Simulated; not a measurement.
# Phonon-limited resistivity of NiTe2 (P-3m1), part 3 of 5

Wanted: the electron–phonon coupling λ, α²F(ω) and the phonon-limited resistivity of NiTe2 (P-3m1), on meshes from cheap to dear.

DFT PBEsol, scalar-relativistic, plane waves, PAW; PAW set soft_1.

So far. Step 3 (Relaxing tightly for phonons): The largest force is now 4.5e-5 eV/Å and the largest stress component 0.0015 GPa, small enough for phonons. Step 4 (Lattice stability: q 2×2×2, k 6×6×4): Among the solved wavevectors the lowest mode, translations apart, is 34.5 cm⁻¹, so these are real on this k mesh. The relaxed cell has a = 3.836, c = 5.134 Å (conventional setting).

## (5) Electron–phonon run: q 2×2×2, k 6×6×4, scattering 8×8×8

A first run on coarse meshes.

The input, input.yaml:

```yaml
crystal:
  lattice:
    - [3.8358833166, 0.0, 0.0]
    - [-1.9179416583, 3.3219723982, 0.0]
    - [0.0, 0.0, 5.133806882]
  atoms:
    - { symbol: Ni, position: [0.0, 0.0, 0.0] }
    - { symbol: Te, position: [0.3333333333, 0.6666666667, 0.2514370087] }
    - { symbol: Te, position: [0.6666666667, 0.3333333333, 0.7485629913] }
kpoints:
  mp_grid: { grid: [6, 6, 4] }
hamiltonian:
  xc: pbesol
  pseudopotentials: { kind: paw, paw: { folder: soft_1 }, xc_functional: pbe }
scf:
  occupations: { method: methfessel_paxton, width: 0.2 }
output:
  eigenvalues: true
phonons:
  method: dfpt
  qmesh: [2, 2, 2]
  temperatures: { t_max: 1000, t_step: 50 }
  qpath:
    path:
      - [[0.0, 0.0, 0.0], [0.5, 0.0, 0.0], [0.33333333, 0.33333333, 0.0], [0.0, 0.0, 0.0], [0.0, 0.0, 0.5], [0.5, 0.0, 0.5], [0.33333333, 0.33333333, 0.5], [0.0, 0.0, 0.5]]
      - [[0.5, 0.0, 0.5], [0.5, 0.0, 0.0]]
      - [[0.33333333, 0.33333333, 0.5], [0.33333333, 0.33333333, 0.0]]
    npoints: 10
  electrical_resistivity:
    mesh: [8, 8, 8]
    temperatures: [20.0, 50.0, 77.0, 100.0, 150.0, 200.0, 300.0, 400.0, 600.0, 800.0]
  superconductivity: { mesh: [8, 8, 8], eliashberg_equations: false }
  electron_occupations: "off"
```

Launch:

```
$ dft run input.yaml --threads 4 --pin off --max-ram 12288MiB --backend cpu --events-out ev --progress --plain --runs-dir out
```

Numbers of over 12 decimals in the logs are rounded to 6 here.

The log of the run:

```text
[...]
Crystal: 3 atoms, lattice volume = 65.419 Å³
Basis set: ecut = 420 eV, 1277 PW (Γ), exchange–correlation on 54×54×72 points (8 copies of the dense FFT grid, shifted against one another)
Bands: 30, of which v1, the nominal top of the filled ones, is band 25 counted from 1 (24 counted from 0)
Symmetry: 12 space group operations
k-points: 24 of 144
[...]
SCF iter   1: F=—  HF=-19612.809127 eV  |F-HF|=—  |Δ(HF+E_count)|=         —  Δρ=1.90e-1  dr2=2.49e1  ethr=3.10e-3  ⟨swp⟩=6.9  Hψ=3251  notcnv=0
[...]
SCF iter  16: F=-19608.972804 eV  HF=-19608.972804 eV  |F-HF|=0.00e0  |Δ(HF+E_count)|=    0.00e0  S|Δr|=    0.00e0  Δρ=6.49e-8  dr2=3.05e-12  ethr=1.00e-12  ⟨swp⟩=8.2  Hψ=3492  notcnv=0
SCF 1 converged in 16 iterations: F = -19608.972804 eV  dr2 = 3.05e-12
[...]
SCF iter   3: F=-19608.972804 eV  HF=-19608.972804 eV  |F-HF|=7.28e-12  |Δ(HF+E_count)|=  7.28e-12  S|Δr|=    0.00e0  Δρ=1.72e-7  dr2=8.45e-12  ethr=1.00e-12  ⟨swp⟩=5.2  Hψ=2322  notcnv=0
SCF 2 converged in 3 iterations: F = -19608.972804 eV  dr2 = 8.45e-12
[...]
SCF iter   1: F=—  HF=-19612.809127 eV  |F-HF|=—  |Δ(HF+E_count)|=         —  Δρ=1.90e-1  dr2=2.49e1  ethr=3.10e-3  ⟨swp⟩=6.9  Hψ=3251  notcnv=0
[...]
SCF iter  16: F=-19608.972804 eV  HF=-19608.972804 eV  |F-HF|=7.28e-12  |Δ(HF+E_count)|=    0.00e0  S|Δr|=    0.00e0  Δρ=6.58e-8  dr2=3.16e-12  ethr=1.00e-12  ⟨swp⟩=3.0  Hψ=1494  notcnv=0
SCF 3 converged in 16 iterations: F = -19608.972804 eV  dr2 = 3.16e-12
[...]
SCF converged after 16 iterations
[...]
Free energy (F): -19608.972804 eV
[...]
Internal energy: -19608.975243 eV  (E = F + TS)
E sigma→0 (E₀):  -19608.973414 eV
Entropy (-TS):   0.002440 eV (0.813 meV/atom)
Fermi energy:    12.945782 eV
[...]
--- Band table (eV; the first three rows and the last of 24) ---
  k-point 0: bands = [... 21 lower, 11.1874, 13.1450, 13.1450, 13.7677, 13.7677, 15.4455, 16.2333, 18.3948, ... 1 higher]
  k-point 1: bands = [... 21 lower, 11.1945, 12.7704, 12.7704, 14.0154, 14.2406, 14.2406, 16.6617, 18.6673, ... 1 higher]
  k-point 2: bands = [... 21 lower, 11.1594, 12.2421, 12.5275, 12.5275, 14.6083, 14.6083, 17.4650, 18.1555, ... 1 higher]
  k-point 23: bands = [... 21 lower, 10.3217, 10.8261, 11.1059, 11.1059, 15.2499, 15.2499, 19.9855, 19.9855, ... 1 higher]
[...]
ASR residual: 4.008e-5 → 0.000e0 eV/Å²; symmetrization residual: 1.385e-7 eV/Å²
  ASR residual per site (eV/Å²): 4.01e-5 1.70e-5 1.70e-5
  Γ frequencies (cm⁻¹): 0.00 0.00 0.00 98.35 98.35 157.74 208.12 227.31 227.31
--- Phonons (arbitrary-q DFPT): 4 irreducible q on the 2×2×2 mesh ---
[...]
interpolated dispersion: 93 rows × 9 modes
[...]
--- Electrical resistivity: potentials and phonons of a 2×2×2 supercell ---
  scattering by harmonic phonons alone, with no dipole-dipole term; scattering by other electrons, impurities, surfaces and spin disorder is left out, and so is spin–orbit coupling
  the resistivity is that of a variational response, whose dependence on the energy is improved iteratively
  at the Fermi level of each mesh (of a tensor a third of its trace):
           mesh   spin    states/(eV spin)  plasma energy (eV)         λ      λ_tr    ħω_log (meV)
          8×8×8                     0.8149              5.2440    0.4665    0.4811          10.702
          4×4×4                     0.6390              4.0473    0.3398    0.3706          11.161
  resistivity on the deck's mesh, µΩ·cm:
     T (K)       trace/3  mesh converged            xx            yy            zz    lowest order   relaxation time
     20.00     1.3228e-1              no     1.3574e-1     1.3574e-1     1.2536e-1       2.0707e-1         1.5057e-1
     50.00      1.6734e0              no      1.7419e0      1.7419e0      1.5365e0        1.9802e0          1.7294e0
     77.00      3.6853e0              no      3.8319e0      3.8319e0      3.3922e0        4.0619e0          3.7494e0
    100.00      5.4487e0              no      5.6588e0      5.6588e0      5.0285e0        5.8635e0          5.5121e0
    150.00      9.1892e0              no      9.5328e0      9.5328e0      8.5020e0        9.7098e0          9.2476e0
    200.00      1.2817e1              no      1.3294e1      1.3294e1      1.1863e1        1.3478e1          1.2872e1
    300.00      1.9910e1              no      2.0660e1      2.0660e1      1.8412e1        2.0892e1          1.9957e1
    400.00      2.6860e1              no      2.7887e1      2.7887e1      2.4805e1        2.8175e1          2.6894e1
    600.00      4.0475e1              no      4.2083e1      4.2083e1      3.7259e1        4.2456e1          4.0463e1
    800.00      5.3867e1              no      5.6084e1      5.6084e1      4.9435e1        5.6572e1          5.3789e1
  mean free path at 20 K (of a tensor a third of its trace): 1205 nm by what each carries, 950 by the Fermi surface alone
  Hall coefficient in a weak field at 20 K (a third of the trace): -5.779e-11 m³/C (how far it moves between the two finest meshes is not known); by each state's relaxation time: -5.336e-11 m³/C; by a constant relaxation time: 1.154e-11 m³/C
[...]
the resistivity times a path that all electrons share, by the Fermi surface of the deck's mesh alone (a third of the trace): 1.257e-15 Ω·m²
  not converged in the mesh (λ; λ_tr; the resistivity at 20 K by 35.35 %; the resistivity at 50 K by 40.58 %; the resistivity at 77 K by 43.50 %; the resistivity at 100 K by 46.06 %; the resistivity at 150 K by 51.13 %; the resistivity at 200 K by 55.56 %; the resistivity at 300 K by 60.67 %; the resistivity at 400 K by 63.07 %; the resistivity at 600 K by 62.67 %; the resistivity at 800 K by 62.30 %): between neighb [...]
  vibrations of 8 cells: unjudged by the run; compare a larger repeat
  the changes of the potential over all sites missed a rigid shift's by 0.00 % (the site terms' by 0.01 %)
  between the force constants' wavevectors the phonons are obtained by Fourier interpolation alone: phonons.electron_occupations is off
--- Superconductivity: potentials and phonons of a 2×2×2 supercell ---
  pairing by harmonic phonons, in the closed forms alone; spin fluctuations are left out, and so is spin–orbit coupling
           mesh         λ    ħω_log (meV)  μ* declared at (meV)
          8×8×8    0.4665          10.702               13.667
          4×4×4    0.3398          11.161               14.213
  λ by the species' shares of the modes' patterns: Ni 0.0827, Te 0.3839
  transition temperature on the deck's mesh (K), isotropic and anisotropic, restricted to the Fermi surface (FSR) and over the full bandwidth (FBW), and the last with the density of states resolved in a narrower window:
        μ*   McMillan   Allen–Dynes      iso. FSR      iso. FBW    aniso. FSR    aniso. FBW  narrow window
      0.08      1.557         1.592             -             -             -             -              -
      0.10      1.130         1.153             -             -             -             -              -
      0.12      0.778         0.792             -             -             -             -              -
      0.13      0.630         0.641             -             -             -             -              -
      0.14      0.500         0.509             -             -             -             -              -
      0.16      0.295         0.300             -             -             -             -              -
      0.20      0.069         0.070             -             -             -             -              -
  not judged without the Eliashberg equations: between neighbouring meshes, the two finest first, λ moves by 27.16 %
  vibrations of 8 cells: unjudged by the run; compare a larger repeat
[...]
```

Run time: 83 s. Hardware: 4 threads of Intel Xeon Platinum 8488C (Sapphire Rapids), shared host; peak memory 0.93 GiB.

This step gave:

- resistivity at 300 K: 19.91 μΩ cm, mean of the axes
- coupling constant λ: 0.4665
- density of states at the Fermi level: 0.8149 states/eV a spin and cell
- log mean phonon energy ħω_log: 10.7 meV
- transport coupling constant λ_tr: 0.479, 0.479, 0.4853 (xx, yy, zz)
- Drude plasma energy: 5.141, 5.141, 5.444 eV (xx, yy, zz)
- resistivity times mean free path: 12.9, 12.9, 11.89 × 10⁻¹⁶ Ω m² (xx, yy, zz)
- second-moment phonon energy ħω₂: 13.67 meV

The Eliashberg function α²F has structure finer than the step of the table below, so its rows give means over 2 meV, whole bins alone (the curve runs from 0.11 to 28.1 meV). Peaks (meV: height): α²F 11.8: 0.507, 12.7: 0.402, 14.4: 0.266, 17.1: 0.335, 24.8: 0.469, 27.9: 0.618; α²F tr 11.8: 0.587, 12.7: 0.402, 14.4: 0.280, 17.1: 0.358, 24.8: 0.511, 27.9: 0.622.

The Eliashberg function α²F by phonon energy; means over each step:

| phonon energy (meV) | α²F | α²F tr |
| --- | --- | --- |
| 2 | 0.00334 | 0.00249 |
| 4 | 0.0314 | 0.0299 |
| 6 | 0.0759 | 0.0764 |
| 8 | 0.133 | 0.136 |
| 10 | 0.156 | 0.168 |
| 12 | 0.305 | 0.322 |
| 14 | 0.174 | 0.172 |
| 16 | 0.116 | 0.117 |
| 18 | 0.0928 | 0.0938 |
| 20 | 0.00165 | 7.2e-4 |
| 22 | 0 | 0 |
| 24 | 0.108 | 0.120 |
| 26 | 0.0245 | 0.0291 |

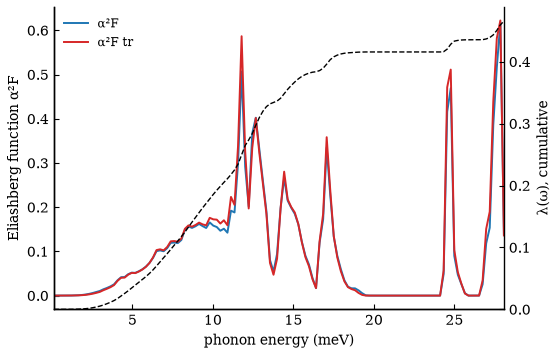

Eliashberg function α²F, plotted against phonon energy. The dashed line is the running λ.

Some states were left unconverged by the eigensolver. By its own test the run is not converged in the mesh. λ = 0.467 and 19.9 μΩ cm at 300 K. The run's own test puts 61 % between its two finest meshes on the component of the resistivity at 300 K that moves most, so it is not converged. By the run's own test λ moves by 27 % between its two finest scattering meshes.

## (6) Electron–phonon run: q 3×3×2, k 6×6×4, scattering 12×12×8

The next rung changes the q mesh, which sets the reach of the force constants and couplings; the scattering mesh, which samples the Fermi surface; the phonon self-energy between the q points, now taken in.

Edit input.yaml of step 5 so:

```diff
@@ -20,3 +20,3 @@
   method: dfpt
-  qmesh: [2, 2, 2]
+  qmesh: [3, 3, 2]
   temperatures: { t_max: 1000, t_step: 50 }
@@ -29,5 +29,4 @@
   electrical_resistivity:
-    mesh: [8, 8, 8]
+    mesh: [12, 12, 8]
     temperatures: [20.0, 50.0, 77.0, 100.0, 150.0, 200.0, 300.0, 400.0, 600.0, 800.0]
-  superconductivity: { mesh: [8, 8, 8], eliashberg_equations: false }
-  electron_occupations: "off"
+  superconductivity: { mesh: [12, 12, 8] }
```

The log of the run:

```text
[...]
Crystal: 3 atoms, lattice volume = 65.419 Å³
Basis set: ecut = 420 eV, 1277 PW (Γ), exchange–correlation on 54×54×72 points (8 copies of the dense FFT grid, shifted against one another)
Bands: 30, of which v1, the nominal top of the filled ones, is band 25 counted from 1 (24 counted from 0)
Symmetry: 12 space group operations
k-points: 24 of 144
[...]
SCF iter   1: F=—  HF=-19612.809127 eV  |F-HF|=—  |Δ(HF+E_count)|=         —  Δρ=1.90e-1  dr2=2.49e1  ethr=3.10e-3  ⟨swp⟩=6.9  Hψ=3251  notcnv=0
[...]
SCF iter  16: F=-19608.972804 eV  HF=-19608.972804 eV  |F-HF|=0.00e0  |Δ(HF+E_count)|=    0.00e0  S|Δr|=    0.00e0  Δρ=6.49e-8  dr2=3.05e-12  ethr=1.00e-12  ⟨swp⟩=8.2  Hψ=3492  notcnv=0
SCF 1 converged in 16 iterations: F = -19608.972804 eV  dr2 = 3.05e-12
[...]
SCF iter   3: F=-19608.972804 eV  HF=-19608.972804 eV  |F-HF|=7.28e-12  |Δ(HF+E_count)|=  7.28e-12  S|Δr|=    0.00e0  Δρ=1.72e-7  dr2=8.45e-12  ethr=1.00e-12  ⟨swp⟩=5.2  Hψ=2322  notcnv=0
SCF 2 converged in 3 iterations: F = -19608.972804 eV  dr2 = 8.45e-12
[...]
SCF iter   1: F=—  HF=-19612.809127 eV  |F-HF|=—  |Δ(HF+E_count)|=         —  Δρ=1.90e-1  dr2=2.49e1  ethr=3.10e-3  ⟨swp⟩=6.9  Hψ=3251  notcnv=0
[...]
SCF iter  16: F=-19608.972804 eV  HF=-19608.972804 eV  |F-HF|=7.28e-12  |Δ(HF+E_count)|=    0.00e0  S|Δr|=    0.00e0  Δρ=6.58e-8  dr2=3.16e-12  ethr=1.00e-12  ⟨swp⟩=3.0  Hψ=1494  notcnv=0
SCF 3 converged in 16 iterations: F = -19608.972804 eV  dr2 = 3.16e-12
[...]
SCF converged after 16 iterations
[...]
Free energy (F): -19608.972804 eV
[...]
Internal energy: -19608.975243 eV  (E = F + TS)
E sigma→0 (E₀):  -19608.973414 eV
Entropy (-TS):   0.002440 eV (0.813 meV/atom)
Fermi energy:    12.945782 eV
[...]
--- Band table (eV; the first three rows and the last of 24) ---
  k-point 0: bands = [... 21 lower, 11.1874, 13.1450, 13.1450, 13.7677, 13.7677, 15.4455, 16.2333, 18.3948, ... 1 higher]
  k-point 1: bands = [... 21 lower, 11.1945, 12.7704, 12.7704, 14.0154, 14.2406, 14.2406, 16.6617, 18.6673, ... 1 higher]
  k-point 2: bands = [... 21 lower, 11.1594, 12.2421, 12.5275, 12.5275, 14.6083, 14.6083, 17.4650, 18.1555, ... 1 higher]
  k-point 23: bands = [... 21 lower, 10.3217, 10.8261, 11.1059, 11.1059, 15.2499, 15.2499, 19.9855, 19.9855, ... 1 higher]
[...]
ASR residual: 4.008e-5 → 0.000e0 eV/Å²; symmetrization residual: 1.385e-7 eV/Å²
  ASR residual per site (eV/Å²): 4.01e-5 1.70e-5 1.70e-5
  Γ frequencies (cm⁻¹): 0.00 0.00 0.00 98.35 98.35 157.74 208.12 227.31 227.31
--- Phonons (arbitrary-q DFPT): 6 irreducible q on the 3×3×2 mesh ---
[...]
interpolated dispersion: 93 rows × 9 modes
[...]
--- Electrical resistivity: potentials and phonons of a 3×3×2 supercell ---
[...]
at the Fermi level of each mesh (of a tensor a third of its trace):
[...]
12×12×8                     0.8081              5.4375    0.4485    0.4642          11.352
          6×6×4                     0.6447              5.2014    0.3661    0.3640          11.580
  resistivity on the deck's mesh, µΩ·cm:
[...]
20.00     8.8545e-2              no     9.1256e-2     9.1256e-2     8.3122e-2       1.4468e-1         9.7795e-2
     50.00      1.4365e0              no      1.4583e0      1.4583e0      1.3928e0        1.7120e0          1.4584e0
     77.00      3.2640e0              no      3.3020e0      3.3020e0      3.1881e0        3.5957e0          3.2692e0
    100.00      4.8629e0              no      4.9121e0      4.9121e0      4.7645e0        5.2252e0          4.8474e0
    150.00      8.2401e0              no      8.3112e0      8.3112e0      8.0981e0        8.6904e0          8.1794e0
    200.00      1.1494e1              no      1.1585e1      1.1585e1      1.1312e1        1.2059e1          1.1393e1
    300.00      1.7802e1              no      1.7927e1      1.7927e1      1.7553e1        1.8630e1          1.7630e1
    400.00      2.3946e1              no      2.4097e1      2.4097e1      2.3645e1        2.5053e1          2.3709e1
    600.00      3.5916e1              no      3.6094e1      3.6094e1      3.5561e1        3.7617e1          3.5556e1
    800.00      4.7661e1              no      4.7837e1      4.7837e1      4.7309e1        5.0013e1          4.7186e1
[...]
vibrations of 18 cells: unjudged by the run; compare a larger repeat
[...]
at the force constants' own smearing the fine mesh and the k-points of their solves give squared frequencies that differ by 26.4 % of the larger at the most, at (0, 0, 0)
--- Superconductivity: potentials and phonons of a 3×3×2 supercell ---
           mesh         λ    ħω_log (meV)  μ* declared at (meV)
        12×12×8    0.4485          11.352               13.833
          6×6×4    0.3661          11.580               14.042
  λ by the species' shares of the modes' patterns: Ni 0.0740, Te 0.3745
  with the Fermi level up to 28.1 meV (the hardest mode) off, states and modes as they are: density of states 0.7996 to 0.8297 /eV of one spin and cell, λ 0.4441 to 0.4628
[...]
0.08      1.416         1.446         1.315         1.315         1.549         1.551          1.552
      0.10      1.001         1.020         0.903         0.903         1.118         1.120          1.120
      0.12      0.666         0.678         0.585         0.586         0.776         0.777          0.777
      0.13      0.529         0.538         0.459         0.460         0.636         0.637          0.637
      0.14      0.411         0.417         0.353         0.354         0.515         0.516          0.516
      0.16      0.229         0.232         0.195         0.196         0.325         0.326          0.325
      0.20      0.045         0.045    none_found    none_found         0.108         0.109          0.108
  none_found: no transition down to 0.1 K
  isotope coefficients −∂ln Tc/∂ln M under μ* = 0.13, the force constants as they are, of the isotropic transitions restricted to the Fermi surface and over the full bandwidth: Ni 0.003 and 0.002, Te 0.285 and 0.285
  gaps at the Fermi level over the full bandwidth under μ* = 0.1, 0.280 K: 0.066 to 0.255 meV
[...]
not converged in the mesh (λ, the transition temperature): between neighbouring meshes, the two finest first, λ moves by 18.37 % and the anisotropic transition temperature over the full bandwidth at μ* = 0.13 by 71.05 %; converged means that the two finest part by at most 2.00 % and 5.00 %
  vibrations of 18 cells: unjudged by the run; compare a larger repeat
[...]
```

Wall time 7.6 min (4 threads); peak memory 4.7 GiB; 29 min of CPU time.

This step gave:

```yaml
zero_point_energy: 0.07602 eV/cell
debye_temperature_second_moment: 277 K
resistivity_at_300_k: 17.8 μΩ cm, mean of the axes
coupling_constant_lambda: 0.4485
density_of_states_at_the_fermi_level: 0.8081 states/eV a spin and cell
log_mean_phonon_energy_omega_log: 11.35 meV
transport_coupling_constant_lambda_tr: 0.4645, 0.4645, 0.4635 (xx, yy, zz)
drude_plasma_energy: 5.403, 5.403, 5.505 eV (xx, yy, zz)
resistivity_times_mean_free_path: 12.63, 12.63, 11.4 × 10⁻¹⁶ Ω m² (xx, yy, zz)
second_moment_phonon_energy_omega: 13.83 meV
```

Solved on the 3×3×2 mesh alone; all other wavevectors are interpolated. The phonon branches at the labelled points (cm⁻¹):

```
    point  branch 1  branch 2  branch 3  branch 4  branch 5  branch 6  branch 7  branch 8  branch 9
        Γ         0         0         0        98        98       158       208       227       227
        M        84        86        94        99       119       141       195       217       224
        K        86        86        95       108       108       144       195       224       224
        Γ         0         0         0        98        98       158       208       227       227
        A        34        34        68       103       103       138       200       222       222
        L        68        70        81        98       138       144       198       224       226
        H        90       102       102       128       128       130       200       223       223
        A        34        34        68       103       103       138       200       222       222
jump to L        68        70        81        98       138       144       198       224       226
        M        84        86        94        99       119       141       195       217       224
jump to H        90       102       102       128       128       130       200       223       223
        K        86        86        95       108       108       144       195       224       224
```

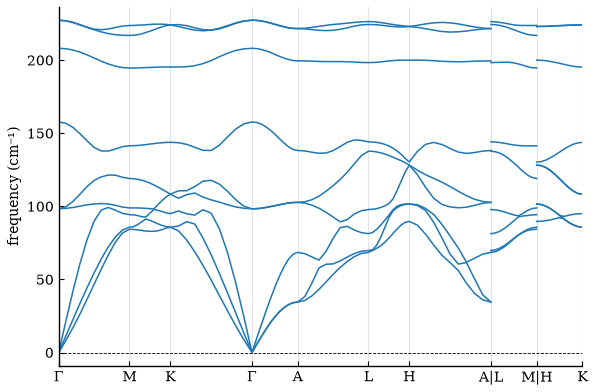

Phonon branches along the path.

The Eliashberg function α²F has structure finer than the step of the table below, so its rows give means over 1 meV, whole bins alone (the curve runs from 0.11 to 28.0 meV). Peaks (meV: height): α²F 11.1: 0.506, 12.0: 0.488, 14.6: 0.347, 17.0: 0.284, 24.7: 0.438, 27.6: 0.471; α²F tr 11.1: 0.524, 12.0: 0.531, 14.6: 0.354, 17.0: 0.303, 24.7: 0.486, 27.6: 0.509.

Table of Eliashberg function α²F by phonon energy; means over each step:

| phonon energy (meV) | α²F | α²F tr |
| --- | --- | --- |
| 1 | 1.9e-4 | 1.3e-4 |
| 2 | 0.00259 | 0.00179 |
| 3 | 0.00706 | 0.00592 |
| 4 | 0.0142 | 0.0135 |
| 5 | 0.0274 | 0.0281 |
| 6 | 0.0450 | 0.0461 |
| 7 | 0.0796 | 0.0845 |
| 8 | 0.115 | 0.118 |
| 9 | 0.143 | 0.144 |
| 10 | 0.175 | 0.184 |
| 11 | 0.371 | 0.365 |
| 12 | 0.388 | 0.416 |
| 13 | 0.180 | 0.197 |
| 14 | 0.146 | 0.148 |
| 15 | 0.199 | 0.197 |
| 16 | 0.0451 | 0.0403 |
| 17 | 0.165 | 0.179 |
| 18 | 0.0677 | 0.0686 |
| 19 | 0.0181 | 0.0156 |
| 20 | 0.00272 | 0.00183 |
| 21 | 0 | 0 |
| 22 | 0 | 0 |
| 23 | 0 | 0 |
| 24 | 0.0159 | 0.0193 |
| 25 | 0.209 | 0.237 |
| 26 | 0.00895 | 0.0106 |
| 27 | 0.268 | 0.302 |

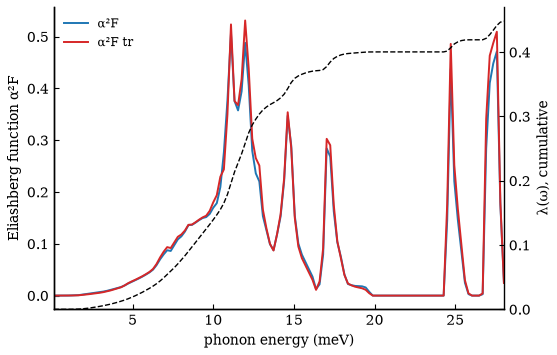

Eliashberg function α²F against phonon energy. The dashed line is the running λ.

(Continued in part 4 of 5.)

[Logs are printed without paths, hosts, clocks, repeated set-up lines and the standing remarks that a program may print on its own settings, such as how far it seeks lower states.]

[Hosts, paths, dates, database ids (printed as entryN), source tags and the programs' standing remarks are cut or masked in the printed files.]
